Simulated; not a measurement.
# Valence band of TiSi₂ at several photon energies

Zhiqinite (TiSi₂) in the orthorhombic space group Fddd, with a = 4.773 Å, b = 8.236 Å and c = 8.523 Å. A PBEsol calculation by the program (a plane-wave cutoff of 420 eV and 10 × 10 × 10 k-points); the density of states was taken on 16 × 16 × 16 k-points. Each shell's density of states is weighted with its atomic cross section and its angular factor (unpolarised light, analyser at 60°) and broadened (Gaussian of 0.35 eV, Lorentzian of 0.2 eV growing by 0.08 eV per eV of depth).

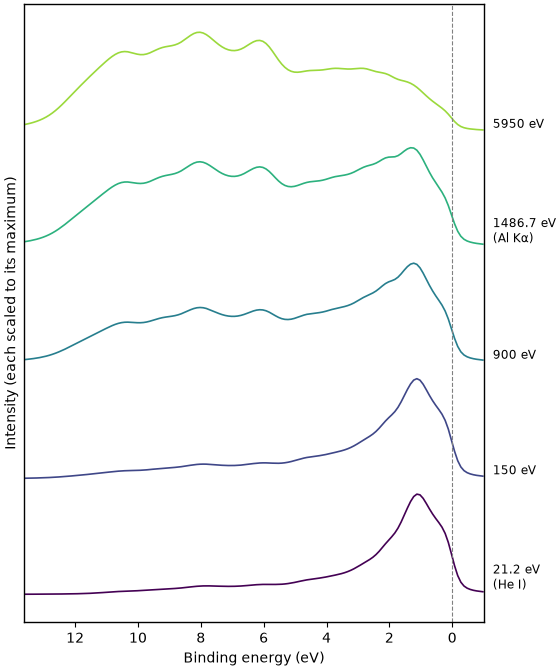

Shares of the plotted intensity:

| photon energy | Ti 3d (%) | Si 3s (%) | Si 3p (%) | Ti 4s (%) |
| --- | --- | --- | --- | --- |
| 21.2 eV (He I) | 87 | 3 | 8 | 0 |
| 150 eV | 64 | 13 | 22 | 1 |
| 900 eV | 22 | 48 | 25 | 4 |
| 1486.7 eV (Al Kα) | 13 | 61 | 20 | 6 |
| 5950 eV | 2 | 80 | 7 | 11 |

The strongest peak in the plot lies at 1.1 eV for 21.2 eV photons and at 8.0 eV for 5950 eV photons. Si 3s gives 3 % of the plotted intensity at 21.2 eV and 80 % at 5950 eV.

Measured spectra hold satellites and a background too, and their peaks are shifted by self-energy effects.

Cost of the run (SCF, bands and DOS, PBEsol, TiSi2, 6 atoms, k-mesh 10×10×10, cutoff 420 eV, dense mesh 16×16×16): 54 s of wall time on 2 threads of Arm Neoverse V1, shared host.
